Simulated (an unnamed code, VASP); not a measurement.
**Cross-check of CaSe between VASP and the unnamed code**

Wanted: the spread between two codes on one cell, functional and k mesh.

Method: plane waves, with VASP 6.6.1 beside it; single point at PBEsol, in the unnamed code.

The database entry behind the starting cell differs from later determinations by our own check (0.1 to 0.3 % short, probably kX units), so it need not match the best structure at ambient conditions.

## 1. The structure

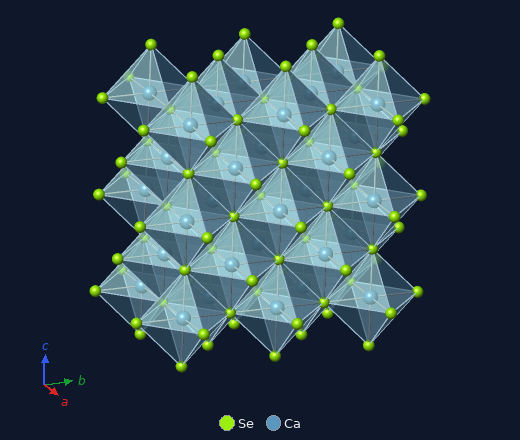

Start, viewed slightly off an axis; selenium green, calcium blue. 1×2×2 cells are drawn. This picture shows the conventional cell, with its axes. Some periodic images of atoms are drawn too.

## 2. The unnamed code: single point, PBEsol

The unnamed code runs on its default PAW (the set named soft_2) files.

A single point gives forces, pressure and levels at one fixed geometry, so differences don't come from the geometry; what else differs is listed under the comparison.

The input, input.yaml:

```yaml
crystal:
  lattice:
    - [0.0, 2.956, 2.956]
    - [2.956, 0.0, 2.956]
    - [2.956, 2.956, 0.0]
  atoms:
    - { symbol: Se, position: [0.5, 0.5, 0.5] }
    - { symbol: Ca, position: [0.0, 0.0, 0.0] }
hamiltonian:
  xc: pbesol
  pseudopotentials: { kind: paw }
kpoints:
  mp_grid: { grid: [6, 6, 6] }
scf:
  occupations: { method: gaussian, width: 0.05 }
  n_extra_bands: 4
output:
  forces: true
  stress: true
  eigenvalues: true
```

Command:

```sh
$ dft run input.yaml --threads 2 --pin off --max-ram 4608MiB --backend cpu --events-out ev --progress --plain --runs-dir out
```

Numbers of over 12 decimals in the logs are rounded to 6 here.

The program printed:

```text
scf.n_extra_bands = 4 over 13 filled bands (N_el = 26.0): the run solves 17 bands
Engine: dft, aarch64-unknown-linux-gnu
Pseudopotentials: kind: paw
Pseudopotential: Se, paw, valence charge 16, recommended cutoff 420 eV (normal), Se.paw
Pseudopotential: Ca, paw, valence charge 10, recommended cutoff 420 eV (normal), Ca.paw
Functional definition: PBEsol
  exchange = pbesol_x
  correlation = pbesol_c
Crystal: 2 atoms, lattice volume = 51.659 Å³
Basis set: ecut = 420 eV, 965 PW (Γ), exchange–correlation on 60×60×60 points (8 copies of the dense FFT grid, shifted against one another)
Bands: 17, of which v1, the nominal top of the filled ones, is band 13 counted from 1 (12 counted from 0)
Symmetry: 48 space group operations
Space group: Fm-3m (ITA 225), of the structure as read, at distance tolerance 3.7e-5 Å
k-points: 16 of 216
Non-local potential: Se, projectors of the file, l = 0: 2, l = 1: 2, l = 2: 3, l = 3: 1
Non-local potential: Ca, projectors of the file, l = 0: 3, l = 1: 2, l = 2: 2
PAW form: soft (Blöchl's): semilocal exchange-correlation on the pseudo side does not see the compensation charge
PAW frozen core: Se, regenerated for the run's functional, and the local potential with it (the file was generated under x = pbe(κ = 0.804, μ = 0.219515), c = pbe(β = 0.066725))
PAW frozen core: Ca, regenerated for the run's functional, and the local potential with it (the file was generated under x = pbe(κ = 0.804, μ = 0.219515), c = pbe(β = 0.066725))
PAW one-centre angular grid: Se, 590 points (default); XC on 64 Gauss nodes
PAW one-centre angular grid: Ca, 110 points (default); XC on 64 Gauss nodes
Initial density: superposition of atomic densities (neutral atoms: chi_scale 0, normalization atom), corrected by the library's trained network
Initial wavefunctions: pseudopotential atomic-orbital guess
Functional: x = pbesol(κ = 0.804, μ = 0.123457), c = pbesol(β = 0.046)
SCF iter   1: F=—  HF=-7222.036914 eV  |F-HF|=—  |Δ(HF+E_count)|=         —  Δρ=2.79e-3  dr2=5.39e-3  ethr=1.77e-3  ⟨swp⟩=6.4  Hψ=1520  notcnv=0
preconditioner: auto → none  [insulator: Δε(μ)=1.895 eV  Ē_g=8.875 eV  σ=0.050 eV  W_gap=1.00  n_scr=14 (ndim 8)  ℏωp=14.6 eV  f_vac=0.000  D(μ)=0.00/eV (n_scr^D=0)  ε∞_Penn≈3.7]
SCF iter   2: F=—  HF=-7222.034964 eV  |F-HF|=—  |Δ(HF+E_count)|=   1.95e-3  Δρ=1.00e-3  dr2=3.34e-4  ethr=2.07e-5  ⟨swp⟩=2.2  Hψ=566  notcnv=0
SCF iter   3: F=—  HF=-7222.034992 eV  |F-HF|=—  |Δ(HF+E_count)|=   2.81e-5  Δρ=3.61e-4  dr2=4.07e-5  ethr=1.29e-6  ⟨swp⟩=2.4  Hψ=404  notcnv=0
SCF iter   4: F=—  HF=-7222.035004 eV  |F-HF|=—  |Δ(HF+E_count)|=   1.12e-5  Δρ=8.94e-5  dr2=2.84e-6  ethr=1.56e-7  ⟨swp⟩=2.1  Hψ=335  notcnv=0
SCF iter   5: F=—  HF=-7222.035004 eV  |F-HF|=—  |Δ(HF+E_count)|=   1.15e-7  Δρ=1.11e-5  dr2=1.10e-7  ethr=1.09e-8  ⟨swp⟩=2.6  Hψ=470  notcnv=0
SCF iter   6: F=-7222.035004 eV  HF=-7222.035003 eV  |F-HF|=1.08e-9  |Δ(HF+E_count)|=   2.44e-8  Δρ=2.79e-6  dr2=2.04e-9  ethr=3.85e-10  ⟨swp⟩=4.8  Hψ=1006  notcnv=0
SCF 1 converged in 6 iterations: F = -7222.035004 eV  dr2 = 2.04e-9
  greatest PAW one-centre occupation: 1.000 electrons in one spin orbital (limit 2), on the Se atom at site 0 (counted from 0), in its partial waves of l = 2
SCF converged after 6 iterations
Free energy (F): -7222.035004 eV
Harris-Foulkes:  -7222.035003 eV  (|F-HF|=1.08e-9)
Internal energy: -7222.035004 eV  (E = F + TS)
E sigma→0 (E₀):  -7222.035004 eV
Fermi energy:    7.956602 eV
--- Per-component energies (eV) ---
  E_band       = -513.010125
  E_kinetic    = 398.024568
  E_local      = -3204.344618  (includes V_loc(G=0)·N_el)
  E_nonlocal   = -529.153505
  E_hartree    = 1469.260216
  E_xc         = -240.483848
  E_vxc        = -270.181936  (∫ρ·V_xc dr)
  E_paw        = -2704.030112  (= ΣΔE_a)
  E_vpaw       = 154.123823  (= ΣTr[D̂ρ^β])
  E_aug_tail   = -0.000595  (compensation charges beyond the density's cutoff)
  E_ewald      = -2412.434353
  E_core_change = 1.127245  (= ΣΔE_core)
  E_smearing   = -0.000000  (= −TS)
  E_closure    = 0.000000  (closes the sum)
  Σ components = -7222.035004   (vs F -7222.035004, Δ=0.00e0)
--- Forces (eV/Å), atoms counted from 1 ---
  atom   1  Se     0.00000000    -0.00000000     0.00000000
  atom   2  Ca    -0.00000000    -0.00000000    -0.00000000
  max |Σ_I F_I| component: 2.67e-29 eV/Å
--- Stress (GPa, compression-positive) ---
       -1.094091       0.000000       0.000000
       -0.000000      -1.094091      -0.000000
        0.000000      -0.000000      -1.094091
  P = ⅓ Tr σ = -1.0941 GPa (-10.941 kbar)
--- Band table (eV; the first three rows and the last of 16) ---
  k-point 0: bands = [... 9 lower, -4.8410, 6.9893, 6.9893, 6.9893, 10.1823, 10.6454, 10.6454, 10.6454]
  k-point 1: bands = [... 9 lower, -4.6789, 5.7751, 6.5954, 6.5954, 10.5333, 11.0077, 11.0077, 11.7060]
  k-point 2: bands = [... 9 lower, -4.3279, 4.2622, 6.0138, 6.0138, 10.8332, 11.8434, 11.8434, 13.0204]
  k-point 15: bands = [... 9 lower, -4.1882, 4.6699, 5.3826, 5.4579, 10.2408, 12.1347, 12.3141, 12.7933]
```

It took 0.54 s on 2 threads of Arm Neoverse V2, shared host; peak memory 0.29 GiB.

The column dr2 measures how far the density is from self-consistency, as an energy; F and HF (Harris–Foulkes) agree once it is small.

The run ends at a pressure of -1.09 GPa.

## 3. VASP: single point, PBEsol

The same cell, functional, mesh and smearing now go to VASP, with its own data sets and cutoff.

Lines of VASP's logs that name or quote its potential files are left out.

The input, INCAR:

```
SYSTEM = CaSe
PREC = Accurate
ENCUT = 400
EDIFF = 1E-05
NELM = 100
ISMEAR = 0
SIGMA = 0.05
LREAL = .FALSE.
ALGO = Normal
GGA = PS
NBANDS = 14
LORBIT = 11
LWAVE = .FALSE.
LCHARG = .FALSE.
KPAR = 4
```

The input, POSCAR:

```
CaSe
1.0
    0.0000000000      2.9560000000      2.9560000000
    2.9560000000      0.0000000000      2.9560000000
    2.9560000000      2.9560000000      0.0000000000
Se Ca
1 1
Direct
    0.5000000000      0.5000000000      0.5000000000
    0.0000000000      0.0000000000      0.0000000000
```

The input, KPOINTS:

```
Automatic mesh
0
Gamma
6 6 6
0 0 0
```

The projector-augmented-wave data sets are Se and Ca_sv (PBE family, release 64).

Command:

```sh
$ mpirun -np 4 vasp_std
```

The program printed:

```text
[banner, memory and clock lines left out]
running    4 mpi-ranks, on    1 nodes
 distrk:  each k-point on    1 cores,    4 groups
 distr:  one band on    1 cores,    1 groups

 POSCAR found type information on POSCAR SeCa
 POSCAR found :  2 types and       2 ions
|                                                                             |
|               ----> ADVICE to this user running VASP <----                  |
|                                                                             |
|     You enforced a specific xc type in the INCAR file but a different       |
|     [... a line on the potential file left out ...]
|     I HOPE YOU KNOW WHAT YOU ARE DOING!                                     |
|                                                                             |

 LDA part: xc-table for (Slater+PW92), standard interpolation
 POSCAR, INCAR and KPOINTS ok, starting setup
 FFT: planning ... GRIDC
 FFT: planning ... GRID_SOFT
 FFT: planning ... GRID
 WAVECAR not read
 entering main loop
       N       E                     dE             d eps       ncg     rms          rms(c)
DAV:   1     0.915764432948E+02    0.91576E+02   -0.64939E+03   448   0.856E+02
DAV:   2    -0.623912205135E+01   -0.97816E+02   -0.93675E+02   562   0.232E+02
DAV:   3    -0.100230574561E+02   -0.37839E+01   -0.37475E+01   616   0.437E+01
DAV:   4    -0.102188283158E+02   -0.19577E+00   -0.19566E+00   620   0.810E+00
DAV:   5    -0.102202785005E+02   -0.14502E-02   -0.14501E-02   576   0.781E-01    0.429E+00
DAV:   6    -0.100839141182E+02    0.13636E+00   -0.20506E-01   538   0.243E+00    0.252E+00
DAV:   7    -0.100684737997E+02    0.15440E-01   -0.92199E-02   608   0.194E+00    0.725E-01
DAV:   8    -0.100690608711E+02   -0.58707E-03   -0.90924E-03   520   0.766E-01    0.768E-02
DAV:   9    -0.100691370817E+02   -0.76211E-04   -0.53943E-04   568   0.221E-01    0.547E-02
DAV:  10    -0.100691852482E+02   -0.48167E-04   -0.83944E-05   548   0.618E-02    0.144E-02
DAV:  11    -0.100691878581E+02   -0.26099E-05   -0.29762E-05   520   0.535E-02
   1 F= -.10069188E+02 E0= -.10069188E+02  d E =-.574940E-14
```

Parts of OUTCAR (step 3):

```text
ion  position               nearest neighbor table
   1  0.500  0.500  0.500-   2 2.96   2 2.96   2 2.96   2 2.96   2 2.96   2 2.96
   2  0.000  0.000  0.000-   1 2.96   1 2.96   1 2.96   1 2.96   1 2.96   1 2.96

  LATTYP: Found a face centered cubic cell.
 ALAT       =     5.9120000000

 Subroutine GETGRP returns: Found 48 space group operations
 (whereof 48 operations were pure point group operations)

The static configuration has the point symmetry O_h .

 Found     16 irreducible k-points:

   k-points           NKPTS =     16   k-points in BZ     NKDIM =     16   number of bands    NBANDS=     14

   dimension x,y,z NGX =    28 NGY =   28 NGZ =   28
   dimension x,y,z NGXF=    56 NGYF=   56 NGZF=   56

   ENCUT  =  400.0 eV  29.40 Ry    5.42 a.u.   6.82  6.82  6.82*2*pi/ulx,y,z

   NELECT =      16.0000    total number of electrons

 k-points in reciprocal lattice and weights: Automatic mesh
   0.00000000  0.00000000  0.00000000       0.005
   0.16666667  0.00000000  0.00000000       0.037
   0.33333333  0.00000000  0.00000000       0.037
   0.50000000  0.00000000  0.00000000       0.019
   0.16666667  0.16666667  0.00000000       0.028
   0.33333333  0.16666667  0.00000000       0.111
   0.50000000  0.16666667  0.00000000       0.111
  -0.33333333  0.16666667  0.00000000       0.111
  -0.16666667  0.16666667  0.00000000       0.056
[...]
-0.33333333  0.33333333  0.16666667       0.111
  -0.33333333  0.50000000  0.16666667       0.056

 average (electrostatic) potential at core
       1 -54.0927       2 -45.9805

 E-fermi :   2.6042

 k-point     1 :       0.0000    0.0000    0.0000
  band No.  band energies     occupation
    ...
      4     -18.2556      2.00000
      5      -9.4762      2.00000
      6       2.3545      2.00000
      7       2.3545      2.00000
      8       2.3545      2.00000
      9       5.5451      0.00000
     10       6.0023      0.00000
     11       6.0023      0.00000
     12       6.0023      0.00000
     13       6.6057      0.00000
    ...

 k-point     2 :       0.1667    0.0000    0.0000
  band No.  band energies     occupation
    ...
      4     -18.2576      2.00000
      5      -9.3129      2.00000
      6       1.1370      2.00000
      7       1.9577      2.00000
      8       1.9577      2.00000
      9       5.8922      0.00000
     10       6.3660      0.00000
     11       6.3660      0.00000
     12       7.0694      0.00000
     13       7.3095      0.00000
    ...

 k-point     3 :       0.3333    0.0000    0.0000
  band No.  band energies     occupation
    ...
      4     -18.2617      2.00000
      5      -8.9592      2.00000
      6      -0.3798      2.00000
      7       1.3727      2.00000
      8       1.3727      2.00000
      9       6.1935      0.00000
     10       7.2045      0.00000
     11       7.2045      0.00000
     12       8.3852      0.00000
     13       8.7781      0.00000
    ...

  Total       -0.2906609     -0.2906609     -0.2906609      0.0000000     -0.0000000      0.0000000
  in kB       -9.0147550     -9.0147550     -9.0147550      0.0000000     -0.0000000      0.0000000
  external PRESSURE =      -9.0147550 kB  Pullay stress =       0.0000000 kB

  energy-cutoff  :      400.00
  volume of cell :       51.66
      direct lattice vectors                 reciprocal lattice vectors
     0.000000000  2.956000000  2.956000000    -0.169147497  0.169147497  0.169147497
     2.956000000  0.000000000  2.956000000     0.169147497 -0.169147497  0.169147497
     2.956000000  2.956000000  0.000000000     0.169147497  0.169147497 -0.169147497

 POSITION                                       TOTAL-FORCE (eV/Angst)
 -----------------------------------------------------------------------------------
      2.95600      2.95600      2.95600         0.000000      0.000000      0.000000
      0.00000      0.00000      0.00000        -0.000000     -0.000000     -0.000000
 -----------------------------------------------------------------------------------
    total drift:                                0.000000      0.000000      0.000000

  FREE ENERGIE OF THE ION-ELECTRON SYSTEM (eV)
  ---------------------------------------------------
  free  energy   TOTEN  =       -10.0691878581 eV

  energy  without entropy=      -10.0691878581  energy(sigma->0) =      -10.06918786

 total charge
# of ion       s       p       d       tot
------------------------------------------
    1        1.432   2.478   0.005   3.915
    2        2.033   5.850   0.242   8.125
--------------------------------------------------
tot          3.465   8.328   0.248  12.041

[... 3 further parts left out ...]
```

The run ends at a pressure of -0.90 GPa.

## 4. Side by side

Known differences besides the PAW data sets themselves: the data sets hold 26 valence electrons in the unnamed code (default PAW (the set named soft_2) files) and 16 in VASP; the cutoff is 420 eV in the unnamed code and 400 eV in VASP; the unnamed code makes its cores anew for this functional, VASP keeps those of its PBE data sets; VASP leaves aspherical gradient terms in its spheres out (LASPH is not set), the unnamed code keeps them. Total energies have different zeros and are not compared.

Both answers:

```
              quantity  unnamed  VASP  difference
        pressure (GPa)   -1.09  -0.90       -0.19
gap on the k mesh (eV)   1.935  1.923      +0.012
```

## 5. Results

```
difference in gap on the k mesh (single point, PBEsol) : 0.012 eV
```

The difference in gap on the k mesh is 0.012 eV (single point, PBEsol), within the 0.08 eV picked in this series as the mark of a large difference. How closely two codes agree says nothing of how well the functional describes the real material.

[Lines on the potential files, build, host, timing and source positions are cut from VASP's logs without a mark.]

[Logs are printed without paths, hosts, clocks, repeated set-up lines and the standing remarks that a program may print on its own settings, such as how far it seeks lower states.]

[Hosts, paths, dates, database ids (printed as entryN), source tags and the programs' standing remarks are cut or masked in the printed files.]
